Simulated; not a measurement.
# Ge: from a guess to a relaxed structure, part 3 of 3

Aim: relax a trial structure of Ge and see where it ends, then test the end with a random kick.

DFT PBE, scalar-relativistic, plane waves, PAW.

**8. The kicked end on a coarse mesh**

The end of the kicked run is made exact in the group found at a tolerance of 0.05 Å and reduced to its primitive cell.

input.yaml reads:

```yaml
crystal:
  lattice:
    - [1.9310917968, -3.2238467939, 0.0]
    - [1.9310917968, 3.2238467939, 0.0]
    - [0.0, 0.0, 3.3151166216]
  atoms:
    - { symbol: Ge, position: [0.669825365, 0.330174635, 0.25] }
    - { symbol: Ge, position: [0.330174635, 0.669825365, 0.75] }
basis:
  ecutwfc: 420
kpoints:
  mp_grid: { grid: [6, 6, 6] }
hamiltonian:
  xc: pbe
scf:
  occupations: { method: gaussian, width: 0.1 }
  lower_state_search: "off"
output:
  forces: true
  stress: true
  eigenvalues: true
```

Run with:

```bash
dft run input.yaml --threads 1 --pin off --max-ram 2560MiB --backend cpu --events-out ev --progress --plain --runs-dir out
```

Log, cut to the lines that bear on the results:

```text
[...]
SCF converged after 6 iterations
Free energy (F): -8589.387032 eV
[...]
E sigma→0 (E₀):  -8589.383082 eV
Entropy (-TS):   -0.007900 eV (-3.950 meV/atom)
Fermi energy:    9.560038 eV
[...]
--- Forces (eV/Å), atoms counted from 1 ---
  atom   1  Ge     0.00000000    -0.05644090     0.00000000
  atom   2  Ge     0.00000000     0.05644090     0.00000000
[...]
--- Stress (GPa, compression-positive) ---
        0.243756       0.000000       0.000000
        0.000000       0.090988       0.000000
        0.000000       0.000000       0.073792
  P = ⅓ Tr σ = 0.1362 GPa (1.362 kbar)
--- Band table (eV; the first three rows and the last of 52) ---
  k-point 0: bands = ["-15.0272", "-15.0149", "-15.0079", "-14.9310", "-14.9238", "-14.9221", "-14.9123", "-14.8928", "-14.8573", "-14.8492", "-3.0622", "7.9602", "9.1874", "9.6074", "9.7535", "13.1365", "13.2765", "14.6095"]
[...]
```

Wall time 2.1 s (1 thread of Arm Neoverse V1, shared host); peak memory 0.31 GiB.

From the probe: pressure 0.1 GPa, largest force 0.06 eV/Å, gap on this mesh none (metal). The coarse relaxation is skipped.

**9. Full relaxation (after the kick)**

input.yaml, as its differences from that of step 8:

```diff
@@ -11,3 +11,3 @@
 kpoints:
-  mp_grid: { grid: [6, 6, 6] }
+  mp_grid: { grid: [16, 16, 16] }
 hamiltonian:
@@ -16,3 +16,2 @@
   occupations: { method: gaussian, width: 0.1 }
-  lower_state_search: "off"
 output:
@@ -21 +20,6 @@
   eigenvalues: true
+relax:
+  adjacent_minimum: "off"
+  f_tol: 0.01
+  max_steps: 80
+  cell: { stress_tol: 0.05 }
```

Run with:

```bash
dft run input.yaml --threads 1 --pin off --max-ram 2560MiB --backend cpu --events-out ev --progress --plain --runs-dir out
```

Log:

```text
Warning: RAYON_NUM_THREADS=1 ignored (pool sized by the plan → 1); use --threads N
[... 8 set-up lines as earlier in the session ...]
Crystal: 2 atoms, lattice volume = 41.277 Å³
Basis set: ecut = 420 eV, 823 PW (Γ), exchange–correlation on 54×54×48 points (8 copies of the dense FFT grid, shifted against one another)
Bands: 18, of which v1, the nominal top of the filled ones, is band 14 counted from 1 (13 counted from 0)
Symmetry: 8 space group operations
Space group: Cmcm (ITA 63), of the structure as read, at distance tolerance 3.5e-5 Å
k-points: 657 of 4096
[... 6 set-up lines as earlier in the session ...]
SCF iter   1: F=—  HF=-8589.369215 eV  |F-HF|=—  |Δ(HF+E_count)|=         —  Δρ=1.53e-3  dr2=4.11e-4  ethr=1.77e-3  ⟨swp⟩=5.1  Hψ=48948  notcnv=0
preconditioner: auto → none  [metal: Δε(μ)=0.003 eV  Ē_g=23.059 eV  σ=0.100 eV  W_gap=0.01  n_scr=8 (ndim 8)  ℏωp=30.6 eV  f_vac=0.000  D(μ)=0.94/eV (n_scr^D=8)  sad-step TF]
SCF iter   2: F=—  HF=-8589.369252 eV  |F-HF|=—  |Δ(HF+E_count)|=   3.73e-5  Δρ=9.74e-4  dr2=2.04e-4  ethr=1.47e-6  ⟨swp⟩=2.0  Hψ=25862  notcnv=0
SCF iter   3: F=—  HF=-8589.369587 eV  |F-HF|=—  |Δ(HF+E_count)|=   3.35e-4  Δρ=3.80e-4  dr2=2.67e-5  ethr=7.29e-7  ⟨swp⟩=2.0  Hψ=20889  notcnv=0
SCF iter   4: F=—  HF=-8589.369578 eV  |F-HF|=—  |Δ(HF+E_count)|=   9.05e-6  Δρ=1.51e-4  dr2=4.14e-6  ethr=9.52e-8  ⟨swp⟩=2.0  Hψ=20882  notcnv=0
SCF iter   5: F=—  HF=-8589.369574 eV  |F-HF|=—  |Δ(HF+E_count)|=   4.00e-6  Δρ=3.91e-5  dr2=2.54e-7  ethr=1.48e-8  ⟨swp⟩=2.0  Hψ=20591  notcnv=0
SCF iter   6: F=-8589.369574 eV  HF=-8589.369574 eV  |F-HF|=1.66e-8  |Δ(HF+E_count)|=   7.72e-8  Δρ=5.28e-6  dr2=2.06e-8  ethr=3.57e-10  ⟨swp⟩=5.2  Hψ=49922  notcnv=0
SCF 1 converged in 6 iterations: F = -8589.369574 eV  dr2 = 2.06e-8
relax step   1: F+E_penalty+E_count = -8589.36957388 eV  Δ(F+E_penalty+E_count) = +0.000e0 eV  max|allowed force component| = 8.464e-3 eV/Å  Δτ_max = 0.0000 Å  P = +0.338 GPa  Ω = 41.277 Å³  (6 SCF iters, dr2 threshold 1.00e-7 eV, accepted)
Crystal: 2 atoms, lattice volume = 41.608 Å³
Basis set: ecut = 420 eV, 831 PW (Γ), exchange–correlation on 54×54×48 points (8 copies of the dense FFT grid, shifted against one another)
[... 2 set-up lines as earlier in the session ...]
iter 1 solved again at ethr=1.78e-7 eV; its pass at ethr=3.10e-3 eV (dr2=4.98e-5 eV) is discarded
SCF iter   1: F=—  HF=-8589.372044 eV  |F-HF|=—  |Δ(HF+E_count)|=         —  Δρ=4.78e-4  dr2=5.10e-5  ethr=1.78e-7  ⟨swp⟩=2.9  Hψ=72483  notcnv=0
preconditioner: auto → none  [metal: Δε(μ)=0.005 eV  Ē_g=23.037 eV  σ=0.100 eV  W_gap=0.03  n_scr=8 (ndim 8)  ℏωp=30.5 eV  f_vac=0.000  D(μ)=0.84/eV (n_scr^D=6)]
SCF iter   2: F=—  HF=-8589.372051 eV  |F-HF|=—  |Δ(HF+E_count)|=   6.51e-6  Δρ=2.29e-4  dr2=1.08e-5  ethr=1.78e-7  ⟨swp⟩=2.0  Hψ=20251  notcnv=0
SCF iter   3: F=—  HF=-8589.372056 eV  |F-HF|=—  |Δ(HF+E_count)|=   4.67e-6  Δρ=3.44e-5  dr2=4.88e-7  ethr=3.87e-8  ⟨swp⟩=2.8  Hψ=20600  notcnv=0
SCF iter   4: F=-8589.372055 eV  HF=-8589.372055 eV  |F-HF|=2.56e-9  |Δ(HF+E_count)|=   9.40e-8  Δρ=8.08e-6  dr2=1.72e-8  ethr=7.14e-10  ⟨swp⟩=5.0  Hψ=52783  notcnv=0
SCF 2 converged in 4 iterations: F = -8589.372055 eV  dr2 = 1.72e-8
relax step   2: F+E_penalty+E_count = -8589.37205543 eV  Δ(F+E_penalty+E_count) = -2.482e-3 eV  max|allowed force component| = 1.907e-2 eV/Å  Δτ_max = 0.0078 Å  P = +0.025 GPa  Ω = 41.608 Å³  energy of the carried Pulay correction = -5.956e-5 eV  (4 SCF iters, dr2 threshold 2.00e-7 eV, accepted)
Crystal: 2 atoms, lattice volume = 41.866 Å³
iter 1 solved again at ethr=9.11e-7 eV; its pass at ethr=3.10e-3 eV (dr2=2.55e-4 eV) is discarded
SCF iter   1: F=—  HF=-8589.371997 eV  |F-HF|=—  |Δ(HF+E_count)|=         —  Δρ=1.18e-3  dr2=2.43e-4  ethr=9.11e-7  ⟨swp⟩=2.0  Hψ=76113  notcnv=0
preconditioner: auto → none  [metal: Δε(μ)=0.001 eV  Ē_g=23.011 eV  σ=0.100 eV  W_gap=0.01  n_scr=8 (ndim 8)  ℏωp=30.4 eV  f_vac=0.000  D(μ)=0.83/eV (n_scr^D=2)]
SCF iter   2: F=—  HF=-8589.372034 eV  |F-HF|=—  |Δ(HF+E_count)|=   3.66e-5  Δρ=5.65e-4  dr2=5.92e-5  ethr=8.69e-7  ⟨swp⟩=1.0  Hψ=11826  notcnv=0
SCF iter   3: F=—  HF=-8589.372052 eV  |F-HF|=—  |Δ(HF+E_count)|=   1.86e-5  Δρ=4.14e-5  dr2=1.24e-6  ethr=2.11e-7  ⟨swp⟩=2.1  Hψ=13220  notcnv=0
SCF iter   4: F=-8589.372052 eV  HF=-8589.372052 eV  |F-HF|=2.81e-9  |Δ(HF+E_count)|=   4.16e-7  Δρ=1.40e-5  dr2=3.82e-8  ethr=7.14e-10  ⟨swp⟩=5.3  Hψ=53357  notcnv=0
SCF 3 converged in 4 iterations: F = -8589.372052 eV  dr2 = 3.82e-8
relax step   3: F+E_penalty+E_count = -8589.37205201 eV  Δ(F+E_penalty+E_count) = +3.421e-6 eV  max|allowed force component| = 3.807e-2 eV/Å  Δτ_max = 0.0244 Å  P = -0.271 GPa  Ω = 41.866 Å³  energy of the carried Pulay correction = -1.067e-4 eV  (4 SCF iters, dr2 threshold 2.00e-7 eV, accepted)
Crystal: 2 atoms, lattice volume = 41.645 Å³
Basis set: ecut = 420 eV, 827 PW (Γ), exchange–correlation on 54×54×48 points (8 copies of the dense FFT grid, shifted against one another)
iter 1 solved again at ethr=2.52e-7 eV; its pass at ethr=3.10e-3 eV (dr2=7.05e-5 eV) is discarded
SCF iter   1: F=—  HF=-8589.373345 eV  |F-HF|=—  |Δ(HF+E_count)|=         —  Δρ=6.69e-4  dr2=7.50e-5  ethr=2.52e-7  ⟨swp⟩=2.5  Hψ=72503  notcnv=0
preconditioner: auto → none  [metal: Δε(μ)=0.027 eV  Ē_g=23.028 eV  σ=0.100 eV  W_gap=0.15  n_scr=8 (ndim 8)  ℏωp=30.4 eV  f_vac=0.000  D(μ)=0.77/eV (n_scr^D=0)]
SCF iter   2: F=—  HF=-8589.373353 eV  |F-HF|=—  |Δ(HF+E_count)|=   8.11e-6  Δρ=3.19e-4  dr2=1.78e-5  ethr=2.52e-7  ⟨swp⟩=1.0  Hψ=11826  notcnv=0
SCF iter   3: F=—  HF=-8589.373358 eV  |F-HF|=—  |Δ(HF+E_count)|=   4.91e-6  Δρ=2.26e-5  dr2=3.47e-7  ethr=6.35e-8  ⟨swp⟩=1.9  Hψ=12927  notcnv=0
SCF iter   4: F=-8589.373358 eV  HF=-8589.373358 eV  |F-HF|=6.06e-10  |Δ(HF+E_count)|=   1.08e-7  Δρ=7.72e-6  dr2=1.23e-8  ethr=7.14e-10  ⟨swp⟩=5.0  Hψ=50064  notcnv=0
SCF 4 converged in 4 iterations: F = -8589.373358 eV  dr2 = 1.23e-8
relax step   4: F+E_penalty+E_count = -8589.37335758 eV  Δ(F+E_penalty+E_count) = -1.306e-3 eV  max|allowed force component| = 6.180e-3 eV/Å  Δτ_max = 0.0137 Å  P = +0.016 GPa  Ω = 41.645 Å³  energy of the carried Pulay correction = -6.669e-5 eV  (4 SCF iters, dr2 threshold 2.00e-7 eV, accepted)
Crystal: 2 atoms, lattice volume = 41.632 Å³
iter 1 solved again at ethr=1.30e-8 eV; its pass at ethr=3.10e-3 eV (dr2=3.64e-6 eV) is discarded
SCF iter   1: F=—  HF=-8589.373405 eV  |F-HF|=—  |Δ(HF+E_count)|=         —  Δρ=1.21e-4  dr2=2.96e-6  ethr=1.30e-8  ⟨swp⟩=2.8  Hψ=63392  notcnv=0
preconditioner: auto → none  [metal: Δε(μ)=0.034 eV  Ē_g=23.031 eV  σ=0.100 eV  W_gap=0.19  n_scr=8 (ndim 8)  ℏωp=30.5 eV  f_vac=0.000  D(μ)=0.77/eV (n_scr^D=0)]
SCF iter   2: F=—  HF=-8589.373406 eV  |F-HF|=—  |Δ(HF+E_count)|=   1.68e-6  Δρ=5.82e-5  dr2=6.67e-7  ethr=1.06e-8  ⟨swp⟩=1.0  Hψ=11830  notcnv=0
SCF iter   3: F=-8589.373406 eV  HF=-8589.373406 eV  |F-HF|=2.81e-8  |Δ(HF+E_count)|=   1.12e-7  Δρ=6.45e-6  dr2=1.38e-8  ethr=9.12e-11  ⟨swp⟩=3.0  Hψ=46901  notcnv=0
SCF 5 converged in 3 iterations: F = -8589.373406 eV  dr2 = 1.38e-8
relax step   5: F+E_penalty+E_count = -8589.37340647 eV  Δ(F+E_penalty+E_count) = -4.889e-5 eV  max|allowed force component| = 8.421e-4 eV/Å  Δτ_max = 0.0022 Å  P = -0.003 GPa  Ω = 41.632 Å³  energy of the carried Pulay correction = -6.471e-5 eV  (3 SCF iters, dr2 threshold 2.55e-8 eV, accepted)
[... 1 set-up line as earlier in the session ...]
iter 1 solved again at ethr=6.00e-8 eV; its pass at ethr=3.10e-3 eV (dr2=1.68e-5 eV) is discarded
SCF iter   1: F=—  HF=-8589.370453 eV  |F-HF|=—  |Δ(HF+E_count)|=         —  Δρ=8.73e-4  dr2=7.39e-6  ethr=6.00e-8  ⟨swp⟩=3.0  Hψ=78139  notcnv=0
preconditioner: auto → none  [metal: Δε(μ)=0.036 eV  Ē_g=23.032 eV  σ=0.100 eV  W_gap=0.20  n_scr=8 (ndim 8)  ℏωp=30.5 eV  f_vac=0.000  D(μ)=0.77/eV (n_scr^D=0)]
SCF iter   2: F=—  HF=-8589.372727 eV  |F-HF|=—  |Δ(HF+E_count)|=   2.27e-3  Δρ=4.36e-4  dr2=1.76e-6  ethr=2.64e-8  ⟨swp⟩=2.0  Hψ=14328  notcnv=0
SCF iter   3: F=—  HF=-8589.373460 eV  |F-HF|=—  |Δ(HF+E_count)|=   7.33e-4  Δρ=6.41e-5  dr2=4.40e-8  ethr=6.29e-9  ⟨swp⟩=2.0  Hψ=14180  notcnv=0
SCF iter   4: F=—  HF=-8589.373476 eV  |F-HF|=—  |Δ(HF+E_count)|=   1.59e-5  Δρ=3.21e-6  dr2=1.68e-9  ethr=1.57e-10  ⟨swp⟩=2.0  Hψ=20831  notcnv=0
SCF iter   5: F=—  HF=-8589.373476 eV  |F-HF|=—  |Δ(HF+E_count)|=   7.93e-9  Δρ=8.59e-7  dr2=3.55e-10  ethr=6.00e-12  ⟨swp⟩=2.0  Hψ=21001  notcnv=0
SCF iter   6: F=-8589.373476 eV  HF=-8589.373476 eV  |F-HF|=3.64e-12  |Δ(HF+E_count)|=  9.09e-12  Δρ=1.09e-7  dr2=8.35e-12  ethr=1.00e-12  ⟨swp⟩=4.0  Hψ=52316  notcnv=0
SCF 6 converged in 6 iterations: F = -8589.373476 eV  dr2 = 8.35e-12
relax step   6: F+E_penalty+E_count = -8589.37347607 eV  Δ(F+E_penalty+E_count) = -6.960e-5 eV  max|allowed force component| = 9.254e-4 eV/Å  Δτ_max = 0.0000 Å  P = -0.002 GPa  Ω = 41.632 Å³  stress off target by 1.70e-2 GPa  SCF on the basis re-selected at this cell (its energy is not comparable with the rows above)  (6 SCF iters)
basis re-selected at this cell: Δ(F+E_penalty+E_count) = -6.960e-5 eV, ΔP = +0.002 GPa vs the last step (what re-selecting the basis moved, of the pressure what is left beyond the Pulay correction that the steps carried, after the strain that the cell walked since its last selection, with what the two solves' SCF thresholds leave and, on support functions, any second-order correction that the steps lacked; it is no measure of the basis error at this ecutwfc). This SCF's stress stands 1.70e-2 GPa from its target on what of the cell is left free (relax.cell.stress_tol is 5.00e-2 GPa) and its largest allowed force component is 9.25e-4 eV/Å (relax.f_tol is 1.00e-2 eV/Å): within both
SCF converged after 6 iterations
Free energy (F): -8589.373476 eV
Harris-Foulkes:  -8589.373476 eV  (|F-HF|=3.64e-12)
Internal energy: -8589.369621 eV  (E = F + TS)
E sigma→0 (E₀):  -8589.371548 eV
Entropy (-TS):   -0.003856 eV (-1.928 meV/atom)
Fermi energy:    9.541596 eV
--- Per-component energies (eV) ---
  E_band       = -266.343366
  E_kinetic    = 220.312476
  E_local      = -4562.424022  (includes V_loc(G=0)·N_el)
  E_nonlocal   = 831.681421
  E_hartree    = 1994.055741
  E_xc         = -150.745255
  E_vxc        = -128.499665  (∫ρ·V_xc dr)
  E_paw        = -4034.133677  (= ΣΔE_a)
  E_vpaw       = -615.525778  (= ΣTr[D̂ρ^β])
  E_aug_tail   = 0.000639  (compensation charges beyond the density's cutoff)
  E_ewald      = -2888.116943
  E_smearing   = -0.003856  (= −TS)
  E_closure    = 0.000000  (closes the sum)
  Σ components = -8589.373476   (vs F -8589.373476, Δ=0.00e0)
--- Forces (eV/Å), atoms counted from 1 ---
  atom   1  Ge     0.00000000    -0.00092536     0.00000000
  atom   2  Ge     0.00000000     0.00092536     0.00000000
  max |Σ_I F_I| component: 0.00e0 eV/Å
--- Stress (GPa, compression-positive) ---
       -0.001462       0.000000       0.000000
        0.000000      -0.016996       0.000000
        0.000000       0.000000       0.013128
  P = ⅓ Tr σ = -0.0018 GPa (-0.018 kbar)
--- Band table (eV; the first three rows and the last of 657) ---
  k-point 0: bands = ["-15.1303", "-15.1154", "-15.1153", "-15.0372", "-15.0371", "-15.0282", "-15.0281", "-14.9993", "-14.9611", "-14.9609", "-3.1206", "7.7873", "9.2152", "9.2213", "9.7622", "13.0097", "13.0100", "14.5489"]
  k-point 1: bands = ["-15.1277", "-15.1181", "-15.1179", "-15.0414", "-15.0413", "-15.0246", "-15.0245", "-14.9991", "-14.9586", "-14.9585", "-3.0674", "7.4439", "9.2683", "9.2743", "9.7716", "13.0413", "13.0415", "15.0273"]
  k-point 2: bands = ["-15.1245", "-15.1244", "-15.1201", "-15.0524", "-15.0523", "-15.0151", "-15.0150", "-14.9987", "-14.9530", "-14.9528", "-2.9077", "6.5804", "9.4267", "9.4328", "9.8645", "13.1304", "13.1306", "16.2289"]
  k-point 656: bands = ["-15.0988", "-15.0988", "-15.0640", "-15.0640", "-15.0316", "-15.0316", "-15.0185", "-15.0185", "-14.9756", "-14.9756", "2.3390", "2.3390", "5.2691", "5.2691", "10.7995", "10.7995", "13.3392", "13.3392"]
--- Relaxed structure (5 steps of the walk, 5 accepted, 1 SCFs on fresh bases) ---
  F+E_penalty+E_count = -8589.37347607 eV   max|allowed force component| = 9.254e-4 eV/Å   (the final SCF, on the basis selected at the relaxed cell)
  cell:  # Å, volume = 41.6325 Å³
    - [1.9062212419607625, -3.3031025352597383, 0.0]
    - [1.9062212419607625, 3.3031025352597383, 0.0]
    - [0.0, 0.0, 3.3060288694918927]
  atoms:
    - { symbol: Ge, position: [0.6666204404080825, 0.33337955959191745, 0.25] }
    - { symbol: Ge, position: [0.33337955959191745, 0.6666204404080825, 0.75] }
```

Run time: 2.6 min. Hardware: 1 thread of Arm Neoverse V1, shared host; peak memory 0.67 GiB.

Step by step:

```csv
step,E - E(step 1) (eV/cell),largest force component (eV/Å),pressure (GPa),volume (Å³)
1,0.0000,0.0085,0.34,41.28
2,-0.0025,0.0191,0.02,41.61
3,-0.0025,0.0381,-0.27,41.87
4,-0.0038,0.0062,0.02,41.65
5,-0.0038,0.0008,0.00,41.63
6,-0.0039,0.0009,0.00,41.63
```

Step 1 is the start. Step 6 repeats the geometry before it on a plane-wave basis chosen anew for that cell, so its energy need not be comparable with the rows above.

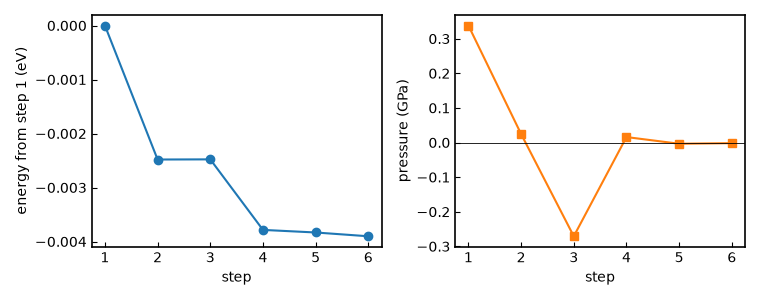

Energy and pressure along the relaxation.

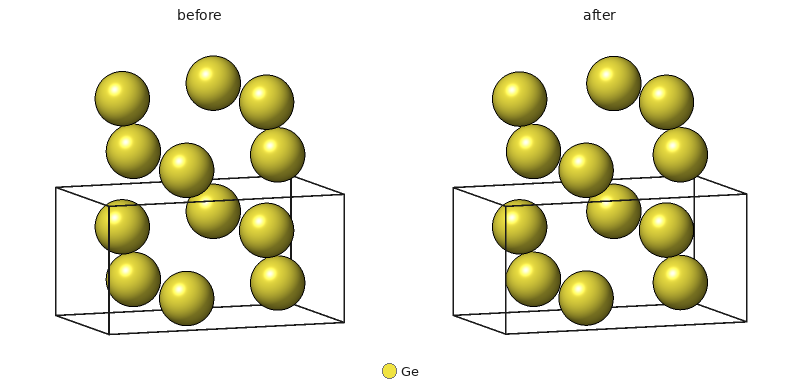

Before and after, at one scale. The change is too small to see at this scale.

Lengths and angles in the start's conventional setting:

|  | before | after | change |
| --- | --- | --- | --- |
| a (Å) | 3.862 | 3.812 | -1.3 % |
| b (Å) | 6.448 | 6.606 | +2.5 % |
| c (Å) | 3.315 | 3.306 | -0.3 % |
| volume (Å³/atom) | 20.64 | 20.82 | +0.9 % |
| shortest distance (Å) | 2.747 | 2.753 | +0.2 % |
| space group (0.01 Å) | Cmcm | P6_3/mmc | changed |

Forces and stress were held to the start's 8 operations: a distortion of lower symmetry was not tested.

**10. Variant: pseudopotentials.kind paw, pseudopotentials.source jth, ecutwfc left out**

input.yaml reads:

```yaml
crystal:
  lattice:
    - [1.906221242, -3.3031025353, 0.0]
    - [1.906221242, 3.3031025353, 0.0]
    - [0.0, 0.0, 3.3060288695]
  atoms:
    - { symbol: Ge, position: [0.6666204404, 0.3333795596, 0.25] }
    - { symbol: Ge, position: [0.3333795596, 0.6666204404, 0.75] }
kpoints:
  mp_grid: { grid: [16, 16, 16] }
hamiltonian:
  xc: pbe
  pseudopotentials: { kind: paw, source: jth }
scf:
  occupations: { method: gaussian, width: 0.1 }
output:
  forces: true
  eigenvalues: true
  stress: true
```

Run with:

```bash
dft run input.yaml --threads 1 --pin off --max-ram 2560MiB --backend cpu --events-out ev --progress --plain --runs-dir out
```

Log, cut to the lines that bear on the results:

```text
Warning: <dir> the checks of this Ge dataset prove no rule for summing its radial tables, as where they were carried onto another mesh than they were made on, and Gregory's rule is taken, under which a leading mesh point left out moves its sums only by what lay on the interval it spanned. [...]
Warning: RAYON_NUM_THREADS=1 ignored (pool sized by the plan → 1); use --threads N
[...]
[... 1 set-up line as earlier in the session ...]
Pseudopotential: Ge, paw, valence charge 14, recommended cutoff 1080 eV (normal), Ge.paw
[... 1 set-up line as earlier in the session ...]
[...]
Crystal: 2 atoms, lattice volume = 41.632 Å³
[...]
Fermi energy:    11.694564 eV
[...]
--- Forces (eV/Å), atoms counted from 1 ---
  atom   1  Ge     0.00000000    -0.00092013     0.00000000
  atom   2  Ge     0.00000000     0.00092013     0.00000000
[...]
--- Stress (GPa, compression-positive) ---
        0.224579       0.000000       0.000000
        0.000000       0.209085       0.000000
        0.000000       0.000000       0.301390
  P = ⅓ Tr σ = 0.2450 GPa (2.450 kbar)
--- Band table (eV; the first three rows and the last of 657) ---
  k-point 0: bands = ["-12.9814", "-12.9667", "-12.9666", "-12.8887", "-12.8886", "-12.8798", "-12.8797", "-12.8505", "-12.8124", "-12.8122", "-0.9769", "9.9291", "11.3660", "11.3721", "11.9081", "15.1730", "15.1732", "16.7466"]
[...]
```

It took 1.7 min on 1 thread of Arm Neoverse V1, shared host; peak memory 1.5 GiB.

```csv
run,ending,energy change,pressure (GPa),gap (eV),force (eV/Å),cycles,time
step 9,converged,-,0.0,0.00,0.00,-,2.6 min
variant,converged,not comparable,0.2,0.00,0.00,7,1.7 min
```

Total energies don't compare across a change of potentials; pressure, gap, moments and forces, where computed, barely move.

**11. Results**

The summary covers parts 1 to 3. Changes of volume or cell count from the first structure of part 1.

```
                                    quantity                                                                       value
symmetry at the first end (tolerance 0.05 Å)                                                 space group P-3m1 (No. 164)
                           conventional cell  a = 4.019 Å, b = 4.019 Å, c = 3.202 Å, α = 90.00°, β = 90.00°, γ = 120.00°
                                      volume                                                               22.39 Å³/atom
              energy over the standard state                                                               +0.29 eV/atom
                             gap on the mesh                                                                none (metal)
```

The symmetry goes from space group P-31c (No. 163) to space group P-3m1 (No. 164), and the volume per atom grows by 28.5 % from the first guess. It lies above the element's standard state, so it is metastable at best. The kick test gives no clear verdict at this accuracy.
